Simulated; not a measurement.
# Geometry relaxation of Li₁₅CrBr₁₆ (charge +1) (part 1 of 3)

Li₁₅CrBr₁₆ (defect cell, 32 atoms in the cell, total charge +1), computed with DFT PBE, scalar-relativistic, plane waves, PAW, spin-polarised.

The structure derives from a Materials Project entry. It belongs to a series of runs on one base structure; here: Cr on a Li site (a), charge +1, atoms relaxed at the host's cell. Figures and captions count atoms from 1; the log counts them from 0 in places.

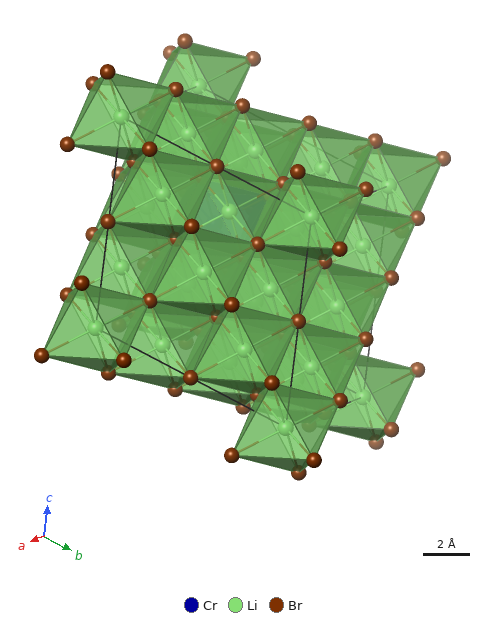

Figure 1. The starting structure (polyhedral view of the cell of the calculation, seen slightly off an axis; polyhedra are completed across the faces of the cell).

## Input
```yaml
crystal:
  lattice:
    - [5.5088933364, -5.5088933364, -5.5088933364]
    - [-5.5088933364, -5.5088933364, 5.5088933364]
    - [-5.5088933364, 5.5088933364, -5.5088933364]
  atoms:
    - { symbol: Cr, position: [0.25, 0.25, 0.5], spin: 3.0 }
    - { symbol: Li, position: [0.25, 0.501096261, 0.248903739] }
    - { symbol: Li, position: [0.25, 0.75, 0.0] }
    - { symbol: Li, position: [-0.001096261, 0.25, 0.751096261] }
    - { symbol: Li, position: [0.25, -0.001096261, 0.751096261] }
    - { symbol: Li, position: [-0.001096261, 0.501096261, 0.5] }
    - { symbol: Li, position: [-0.001096261, 0.7478074781, 0.248903739] }
    - { symbol: Li, position: [0.75, 0.25, 0.0] }
    - { symbol: Li, position: [0.998903739, 0.998903739, 0.9978074781] }
    - { symbol: Li, position: [0.7521925219, 0.501096261, 0.751096261] }
    - { symbol: Li, position: [0.75, 0.75, 0.5] }
    - { symbol: Li, position: [0.501096261, 0.25, 0.248903739] }
    - { symbol: Li, position: [0.7478074781, -0.001096261, 0.248903739] }
    - { symbol: Li, position: [0.501096261, 0.501096261, 0.0021925219] }
    - { symbol: Li, position: [0.501096261, 0.7521925219, 0.751096261] }
    - { symbol: Li, position: [0.501096261, -0.001096261, 0.5] }
    - { symbol: Br, position: [0.25, 0.5044865339, 0.7544865339] }
    - { symbol: Br, position: [0.25, 0.75, 0.5] }
    - { symbol: Br, position: [0.25, -0.0044865339, 0.2455134661] }
    - { symbol: Br, position: [0.0, 0.5, 0.0] }
    - { symbol: Br, position: [0.25, 0.25, 0.0] }
    - { symbol: Br, position: [0.0, 0.75, 0.75] }
    - { symbol: Br, position: [-0.0044865339, -0.0044865339, 0.5] }
    - { symbol: Br, position: [0.75, 0.5, 0.25] }
    - { symbol: Br, position: [-0.0044865339, 0.25, 0.2455134661] }
    - { symbol: Br, position: [0.75, 0.75, 0.0] }
    - { symbol: Br, position: [0.75, 0.0, 0.75] }
    - { symbol: Br, position: [0.5044865339, 0.5044865339, 0.5] }
    - { symbol: Br, position: [0.75, 0.25, 0.5] }
    - { symbol: Br, position: [0.5, 0.75, 0.25] }
    - { symbol: Br, position: [0.5, 0.0, 0.0] }
    - { symbol: Br, position: [0.5044865339, 0.25, 0.7544865339] }
  host:
    lattice:
      - [0.0, 2.7544466682, 2.7544466682]
      - [2.7544466682, 0.0, 2.7544466682]
      - [2.7544466682, 2.7544466682, 0.0]
    atoms:
      - { symbol: Li, position: [0.0, 0.0, 0.0] }
      - { symbol: Br, position: [0.5, 0.5, 0.5] }
total_charge: 1
basis:
  ecutwfc: 420
  xc_grid: 2
kpoints:
  mp_grid: { grid: [2, 2, 2], shift: [0.5, 0.5, 0.5] }
hamiltonian:
  xc: pbe
scf:
  occupations: { method: gaussian, width: 0.01 }
output:
  forces: true
  stress: false
  eigenvalues: true
  populations: true
  charged_corrections:
    defect_position: [0.25, 0.25, 0.5]
    epsilon: [[17.5523, 0.0, 0.0], [0.0, 17.5523, 0.0], [0.0, 0.0, 17.5523]]
  write_density: true
  write_potential: true
  elf: true
  volumetric_format: npy
magnetization:
  spin_polarized: true
relax:
  adjacent_minimum: "off"
  f_tol: 0.025
  max_steps: 45
```

Hardware: 4 threads of Arm Neoverse V1, 24 GiB of memory available, shared host.

Launched with:
```bash
dft run input.yaml --threads 4 --pin off --max-ram 6144MiB --backend cpu --events-out ev --progress --plain --runs-dir out
```

## What the program printed
```
Engine: dft, aarch64-unknown-linux-gnu
Pseudopotentials: kind: paw
Pseudopotential: Cr, paw, valence charge 14, recommended cutoff 420 eV (normal), Cr.paw
Pseudopotential: Li, paw, valence charge 3, recommended cutoff 420 eV (normal), Li.paw
Pseudopotential: Br, paw, valence charge 7, recommended cutoff 420 eV (normal), Br.paw
Functional definition: PBE
  parameter kappa = 0.804
  parameter beta = 0.06672455060314922
  exchange = pbe_x(kappa = kappa, mu = beta*pi^2/3)
  correlation = pbe_c(beta = beta)
Crystal: 32 atoms, lattice volume = 668.734 Å³
Basis set: ecut = 420 eV, 13067 PW (Γ), exchange–correlation on 128×128×128 points (8 copies of the dense FFT grid, shifted against one another)
Bands: 119, of which v1, the nominal top of the filled ones, is band 85 counted from 1 (84 counted from 0)
Symmetry: 48 space group operations
Space group: Im-3m (ITA 229), of the structure as read, at distance tolerance 8.7e-5 Å
Magnetic group: BNS 229.140 (UNI 1642), of the structure as read, at distance tolerance 8.7e-5 Å
k-points: 2 of 8
Non-local potential: Cr, projectors of the file, l = 0: 3, l = 1: 2, l = 2: 3, l = 3: 1
Non-local potential: Li, projectors of the file, l = 0: 3, l = 1: 2, l = 2: 1
Non-local potential: Br, projectors of the file, l = 0: 2, l = 1: 2, l = 2: 2
PAW form: soft (Blöchl's): semilocal exchange-correlation on the pseudo side does not see the compensation charge
PAW one-centre angular grid: Cr, 590 points (default); XC on 64 Gauss nodes
PAW one-centre angular grid: Li, 110 points (default); XC on 64 Gauss nodes
PAW one-centre angular grid: Br, 110 points (default); XC on 64 Gauss nodes
Initial density: superposition of atomic densities (chi_scale 0.1, normalization cell, long waves kept (reshape's long-wave potential 0.12 eV rms))
Starting moments: Σ|m| = 3 μB on 1 of 32 sites
Initial wavefunctions: pseudopotential atomic-orbital guess
Functional: x = pbe(κ = 0.804, μ = 0.2195149727645171), c = pbe(β = 0.06672455060314922)
SCF iter   1: F=—  HF=-51031.261231 eV  |F-HF|=—  |Δ(HF+E_count)|=         —  Δρ=3.88e-2 (↑3.88e-2 ↓1.30e-2)  dr2=1.51e1  dr2_m=1.81e0  M=4.000 μB ∫|m|=4.061 μB  β_m=0.30  ethr=3.10e-3  ⟨swp⟩=7.0  Hψ=2161  notcnv=0  defer=67
Mixer restart at iter 1: flushing history
preconditioner: auto → Kerker (q_TF=auto, 2.171 Å⁻¹)  [metal: Δε(μ)=0.003 eV  Ē_g=10.835 eV  σ=0.010 eV  W_gap=0.15  n_scr=134 (ndim 8)  ℏωp=16.5 eV  f_vac=0.000  D(μ)=27.71/eV (n_scr^D=224)]
spin=Collinear: Kerker preconditioning applied to the charge; magnetization (m = ρ↑ − ρ↓) channel mixes plain (no charge-response kernel on spin).
SCF iter   2: F=—  HF=-51029.326722 eV  |F-HF|=—  |Δ(HF+E_count)|=    1.93e0  Δρ=1.77e-2 (↑1.77e-2 ↓1.07e-2)  dr2=2.69e0  dr2_m=6.82e-1  M=4.000 μB ∫|m|=4.087 μB  β_m=0.40  ethr=3.10e-3  ⟨swp⟩=2.8  Hψ=924  notcnv=0  defer=110
preconditioner: auto → Resta (q_TF=auto, 2.171 Å⁻¹)  ε∞=3.2  [insulator: Δε(μ)=0.071 eV  Ē_g=10.999 eV  σ=0.010 eV  W_gap=0.53  n_scr=134 (ndim 8)  ℏωp=16.5 eV  f_vac=0.000  D(μ)=33.96/eV (n_scr^D=320)  ε∞_Penn≈3.2]
spin=Collinear: Resta preconditioning applied to the charge; magnetization (m = ρ↑ − ρ↓) channel mixes plain (no charge-response kernel on spin).
SCF iter   3: F=—  HF=-51029.293598 eV  |F-HF|=—  |Δ(HF+E_count)|=   3.31e-2  Δρ=7.82e-3 (↑7.82e-3 ↓6.72e-3)  dr2=6.24e-1  dr2_m=1.73e-1  M=4.000 μB ∫|m|=4.172 μB  β_m=0.61  ethr=1.58e-3  ⟨swp⟩=2.5  Hψ=548  notcnv=0  defer=113
SCF iter   4: F=—  HF=-51029.550219 eV  |F-HF|=—  |Δ(HF+E_count)|=   2.57e-1  Δρ=1.30e-3 (↑1.30e-3 ↓1.06e-3)  dr2=4.73e-2  dr2_m=5.38e-4  M=4.000 μB ∫|m|=4.270 μB  β_m=0.75  ethr=3.67e-4  ⟨swp⟩=2.8  Hψ=848  notcnv=0  defer=113
SCF iter   5: F=—  HF=-51029.559815 eV  |F-HF|=—  |Δ(HF+E_count)|=         —  Δρ=3.27e-4 (↑2.37e-4 ↓3.27e-4)  dr2=1.63e-3  dr2_m=2.39e-4  M=4.000 μB ∫|m|=4.293 μB  β_m=0.75  ethr=2.78e-5  ⟨swp⟩=3.5  Hψ=718  notcnv=0  defer=113
Mixer restart at iter 5: flushing history
SCF iter   6: F=—  HF=-51029.560602 eV  |F-HF|=—  |Δ(HF+E_count)|=   7.87e-4  Δρ=2.70e-4 (↑2.70e-4 ↓1.04e-4)  dr2=6.52e-4  dr2_m=1.27e-4  M=4.000 μB ∫|m|=4.301 μB  β_m=0.87  ethr=9.60e-7  ⟨swp⟩=2.0  Hψ=874  notcnv=0  defer=113
SCF iter   7: F=—  HF=-51029.561034 eV  |F-HF|=—  |Δ(HF+E_count)|=   4.33e-4  Δρ=1.91e-4 (↑1.91e-4 ↓6.66e-5)  dr2=4.05e-4  dr2_m=3.03e-5  M=4.000 μB ∫|m|=4.299 μB  β_m=0.74  ethr=3.84e-7  ⟨swp⟩=2.0  Hψ=830  notcnv=0  defer=113
SCF iter   8: F=—  HF=-51029.561006 eV  |F-HF|=—  |Δ(HF+E_count)|=   2.80e-5  Δρ=1.75e-5 (↑1.37e-5 ↓1.75e-5)  dr2=9.05e-6  dr2_m=1.60e-7  M=4.000 μB ∫|m|=4.302 μB  β_m=0.84  ethr=2.38e-7  ⟨swp⟩=2.0  Hψ=828  notcnv=0  defer=113
SCF iter   9: F=-51029.561014 eV  HF=-51029.561017 eV  |F-HF|=3.70e-6  |Δ(HF+E_count)|=   1.09e-5  Δρ=2.23e-5 (↑2.23e-5 ↓4.01e-6)  dr2=4.59e-6  dr2_m=5.91e-7  M=4.000 μB ∫|m|=4.302 μB  ethr=5.32e-9  ⟨swp⟩=79.2  Hψ=5582  notcnv=0
SCF 1 converged in 9 iterations: F = -51029.561014 eV  dr2 = 4.59e-6
  greatest PAW one-centre occupation: 1.000 electrons in one spin orbital (limit 2), on the Cr atom at site 0 (counted from 0), in its partial waves of l = 0
relax step   1: F+E_penalty+E_count = -51029.56101368 eV  Δ(F+E_penalty+E_count) = +0.000e0 eV  max|allowed force component| = 6.813e-1 eV/Å  Δτ_max = 0.0000 Å  (9 SCF iters, dr2 threshold 1.56e-5 eV, accepted)
Initial density: handed on by an earlier stage of this run
Starting moments: Σ|m| = 3 μB on 1 of 32 sites; this step starts from the density that it was given
Initial wavefunctions: those handed on with the density
iter 1 solved again at ethr=4.44e-5 eV; its pass at ethr=3.10e-3 eV (dr2=7.55e-2 eV) is discarded
SCF iter   1: F=—  HF=-51029.777536 eV  |F-HF|=—  |Δ(HF+E_count)|=         —  Δρ=2.58e-3 (↑2.58e-3 ↓2.15e-3)  dr2=8.40e-2  dr2_m=1.45e-2  M=4.000 μB ∫|m|=4.194 μB  β_m=0.65  ethr=4.44e-5  ⟨swp⟩=2.0  Hψ=2193  notcnv=0  defer=112
preconditioner: auto → Resta (q_TF=auto, 2.171 Å⁻¹)  ε∞=3.1  [insulator: Δε(μ)=0.050 eV  Ē_g=11.362 eV  σ=0.010 eV  W_gap=0.54  n_scr=134 (ndim 8)  ℏωp=16.5 eV  f_vac=0.000  D(μ)=34.95/eV (n_scr^D=320)  ε∞_Penn≈3.1]
spin=Collinear: Resta preconditioning applied to the charge; magnetization (m = ρ↑ − ρ↓) channel mixes plain (no charge-response kernel on spin).
SCF iter   2: F=—  HF=-51029.788237 eV  |F-HF|=—  |Δ(HF+E_count)|=   1.07e-2  Δρ=1.03e-3 (↑7.85e-4 ↓1.03e-3)  dr2=1.92e-2  dr2_m=1.14e-3  M=4.000 μB ∫|m|=4.195 μB  β_m=0.63  ethr=4.44e-5  ⟨swp⟩=2.5  Hψ=737  notcnv=0  defer=113
SCF iter   3: F=—  HF=-51029.802665 eV  |F-HF|=—  |Δ(HF+E_count)|=   1.44e-2  Δρ=5.36e-4 (↑5.36e-4 ↓2.85e-4)  dr2=2.02e-3  dr2_m=5.76e-4  M=4.000 μB ∫|m|=4.191 μB  β_m=0.64  ethr=1.13e-5  ⟨swp⟩=3.0  Hψ=828  notcnv=0  defer=113
SCF iter   4: F=—  HF=-51029.802284 eV  |F-HF|=—  |Δ(HF+E_count)|=   3.81e-4  Δρ=8.92e-5 (↑8.92e-5 ↓7.72e-5)  dr2=2.50e-4  dr2_m=2.18e-6  M=4.000 μB ∫|m|=4.191 μB  β_m=0.71  ethr=1.19e-6  ⟨swp⟩=2.0  Hψ=871  notcnv=0  defer=113
SCF iter   5: F=—  HF=-51029.802190 eV  |F-HF|=—  |Δ(HF+E_count)|=   9.48e-5  Δρ=6.00e-5 (↑6.00e-5 ↓3.05e-5)  dr2=3.46e-5  dr2_m=2.91e-6  M=4.000 μB ∫|m|=4.190 μB  β_m=0.80  ethr=1.47e-7  ⟨swp⟩=2.0  Hψ=828  notcnv=0  defer=113
SCF iter   6: F=—  HF=-51029.802255 eV  |F-HF|=—  |Δ(HF+E_count)|=   6.51e-5  Δρ=2.54e-5 (↑2.54e-5 ↓1.06e-5)  dr2=8.77e-6  dr2_m=4.16e-7  M=4.000 μB ∫|m|=4.190 μB  β_m=0.90  ethr=2.04e-8  ⟨swp⟩=2.0  Hψ=716  notcnv=0  defer=113
SCF iter   7: F=-51029.802264 eV  HF=-51029.802264 eV  |F-HF|=3.47e-7  |Δ(HF+E_count)|=   9.49e-6  Δρ=3.02e-6 (↑3.02e-6 ↓2.71e-6)  dr2=4.88e-7  dr2_m=1.89e-9  M=4.000 μB ∫|m|=4.190 μB  ethr=5.16e-9  ⟨swp⟩=21.2  Hψ=4963  notcnv=0
SCF 2 converged in 7 iterations: F = -51029.802264 eV  dr2 = 4.88e-7
relax step   2: F+E_penalty+E_count = -51029.80226371 eV  Δ(F+E_penalty+E_count) = -2.413e-1 eV  max|allowed force component| = 3.983e-1 eV/Å  Δτ_max = 0.1949 Å  (7 SCF iters, dr2 threshold 2.90e-5 eV, accepted)
SCF iter   1: F=—  HF=-51029.872645 eV  |F-HF|=—  |Δ(HF+E_count)|=         —  Δρ=7.78e-4 (↑7.78e-4 ↓5.72e-4)  dr2=5.49e-3  dr2_m=1.60e-3  M=4.000 μB ∫|m|=4.212 μB  β_m=0.65  ethr=3.95e-5  ⟨swp⟩=5.8  Hψ=1162  notcnv=0  defer=113
preconditioner: auto → Resta (q_TF=auto, 2.171 Å⁻¹)  ε∞=3.1  [insulator: Δε(μ)=0.054 eV  Ē_g=11.332 eV  σ=0.010 eV  W_gap=0.58  n_scr=134 (ndim 8)  ℏωp=16.5 eV  f_vac=0.000  D(μ)=39.40/eV (n_scr^D=380)  ε∞_Penn≈3.1]
spin=Collinear: Resta preconditioning applied to the charge; magnetization (m = ρ↑ − ρ↓) channel mixes plain (no charge-response kernel on spin).
SCF iter   2: F=—  HF=-51029.874377 eV  |F-HF|=—  |Δ(HF+E_count)|=   1.73e-3  Δρ=3.00e-4 (↑1.91e-4 ↓3.00e-4)  dr2=1.68e-3  dr2_m=8.91e-5  M=4.000 μB ∫|m|=4.211 μB  β_m=0.58  ethr=3.23e-6  ⟨swp⟩=2.0  Hψ=910  notcnv=0  defer=113
SCF iter   3: F=—  HF=-51029.876531 eV  |F-HF|=—  |Δ(HF+E_count)|=   2.15e-3  Δρ=1.57e-4 (↑1.57e-4 ↓1.35e-4)  dr2=3.83e-4  dr2_m=6.95e-5  M=4.000 μB ∫|m|=4.212 μB  β_m=0.70  ethr=9.89e-7  ⟨swp⟩=2.2  Hψ=840  notcnv=0  defer=113
SCF iter   4: F=—  HF=-51029.876888 eV  |F-HF|=—  |Δ(HF+E_count)|=   3.56e-4  Δρ=3.65e-5 (↑3.65e-5 ↓2.60e-5)  dr2=4.78e-5  dr2_m=3.53e-7  M=4.000 μB ∫|m|=4.212 μB  β_m=0.77  ethr=2.25e-7  ⟨swp⟩=2.5  Hψ=800  notcnv=0  defer=113
SCF iter   5: F=—  HF=-51029.876861 eV  |F-HF|=—  |Δ(HF+E_count)|=   2.63e-5  Δρ=2.51e-5 (↑2.51e-5 ↓1.25e-5)  dr2=8.72e-6  dr2_m=4.90e-7  M=4.000 μB ∫|m|=4.213 μB  β_m=0.81  ethr=2.81e-8  ⟨swp⟩=2.5  Hψ=830  notcnv=0  defer=113
SCF iter   6: F=—  HF=-51029.876880 eV  |F-HF|=—  |Δ(HF+E_count)|=   1.89e-5  Δρ=2.59e-5 (↑2.59e-5 ↓1.18e-5)  dr2=1.40e-5  dr2_m=3.49e-7  M=4.000 μB ∫|m|=4.213 μB  β_m=0.90  ethr=5.13e-9  ⟨swp⟩=2.0  Hψ=704  notcnv=0  defer=113
SCF iter   7: F=-51029.876877 eV  HF=-51029.876878 eV  |F-HF|=2.81e-7  |Δ(HF+E_count)|=   2.47e-6  Δρ=3.23e-6 (↑3.23e-6 ↓1.78e-6)  dr2=3.11e-7  dr2_m=3.65e-9  M=4.000 μB ∫|m|=4.213 μB  ethr=5.13e-9  ⟨swp⟩=20.0  Hψ=4331  notcnv=0
SCF 3 converged in 7 iterations: F = -51029.876877 eV  dr2 = 3.11e-7
relax step   3: F+E_penalty+E_count = -51029.87687740 eV  Δ(F+E_penalty+E_count) = -7.461e-2 eV  max|allowed force component| = 3.389e-2 eV/Å  Δτ_max = 0.0569 Å  (7 SCF iters, dr2 threshold 9.91e-6 eV, accepted)
SCF iter   1: F=—  HF=-51029.877099 eV  |F-HF|=—  |Δ(HF+E_count)|=         —  Δρ=8.49e-5 (↑8.49e-5 ↓6.87e-5)  dr2=1.06e-4  dr2_m=1.58e-5  M=4.000 μB ∫|m|=4.215 μB  β_m=0.65  ethr=3.94e-7  ⟨swp⟩=3.5  Hψ=1107  notcnv=0  defer=113
preconditioner: auto → Resta (q_TF=auto, 2.171 Å⁻¹)  ε∞=3.1  [insulator: Δε(μ)=0.054 eV  Ē_g=11.329 eV  σ=0.010 eV  W_gap=0.59  n_scr=134 (ndim 8)  ℏωp=16.5 eV  f_vac=0.000  D(μ)=40.20/eV (n_scr^D=380)  ε∞_Penn≈3.1]
spin=Collinear: Resta preconditioning applied to the charge; magnetization (m = ρ↑ − ρ↓) channel mixes plain (no charge-response kernel on spin).
SCF iter   2: F=—  HF=-51029.877465 eV  |F-HF|=—  |Δ(HF+E_count)|=   3.66e-4  Δρ=3.27e-5 (↑2.40e-5 ↓3.27e-5)  dr2=2.00e-5  dr2_m=1.04e-6  M=4.000 μB ∫|m|=4.215 μB  β_m=0.61  ethr=6.21e-8  ⟨swp⟩=2.2  Hψ=777  notcnv=0  defer=113
SCF iter   3: F=—  HF=-51029.877485 eV  |F-HF|=—  |Δ(HF+E_count)|=   1.99e-5  Δρ=1.62e-5 (↑1.62e-5 ↓1.10e-5)  dr2=2.83e-6  dr2_m=5.72e-7  M=4.000 μB ∫|m|=4.215 μB  β_m=0.65  ethr=1.18e-8  ⟨swp⟩=2.0  Hψ=747  notcnv=0  defer=113
SCF iter   4: F=—  HF=-51029.877486 eV  |F-HF|=—  |Δ(HF+E_count)|=   1.08e-6  Δρ=3.45e-6 (↑3.45e-6 ↓3.08e-6)  dr2=5.23e-7  dr2_m=2.83e-9  M=4.000 μB ∫|m|=4.215 μB  β_m=0.73  ethr=1.67e-9  ⟨swp⟩=2.0  Hψ=784  notcnv=0  defer=113
SCF iter   5: F=—  HF=-51029.877486 eV  |F-HF|=—  |Δ(HF+E_count)|=   1.59e-7  Δρ=2.29e-6 (↑2.29e-6 ↓1.30e-6)  dr2=6.27e-8  dr2_m=3.89e-9  M=4.000 μB ∫|m|=4.215 μB  β_m=0.78  ethr=3.07e-10  ⟨swp⟩=2.5  Hψ=787  notcnv=0  defer=113
SCF iter   6: F=-51029.877486 eV  HF=-51029.877486 eV  |F-HF|=7.61e-8  |Δ(HF+E_count)|=   1.33e-7  Δρ=2.03e-6 (↑2.03e-6 ↓8.83e-7)  dr2=8.38e-8  dr2_m=2.25e-9  M=4.000 μB ∫|m|=4.215 μB  ethr=3.69e-11  ⟨swp⟩=14.0  Hψ=3563  notcnv=0
SCF 4 converged in 6 iterations: F = -51029.877486 eV  dr2 = 8.38e-8
relax step   4: F+E_penalty+E_count = -51029.87748602 eV  Δ(F+E_penalty+E_count) = -6.086e-4 eV  max|allowed force component| = 6.359e-4 eV/Å  Δτ_max = 0.0061 Å  (6 SCF iters, accepted)
```

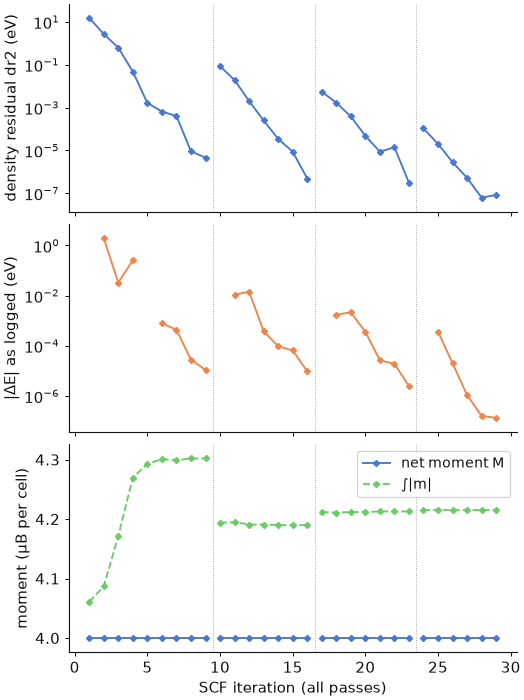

Figure 2. Convergence of the self-consistent field: density residual dr2, size of the energy change and magnetic moment against the SCF iteration. The dotted lines part the SCF passes of the relaxation: geometry steps, rejected trials and re-solves on a re-selected basis. The passes take 9, 7, 7 and 6 iterations. The net moment stays at 4.0 μB per cell.

Cost: the PBE relaxation behind this (32 atoms in its input) took 64 s on 4 threads of Arm Neoverse V1. The machine was shared, and the program was a development build.
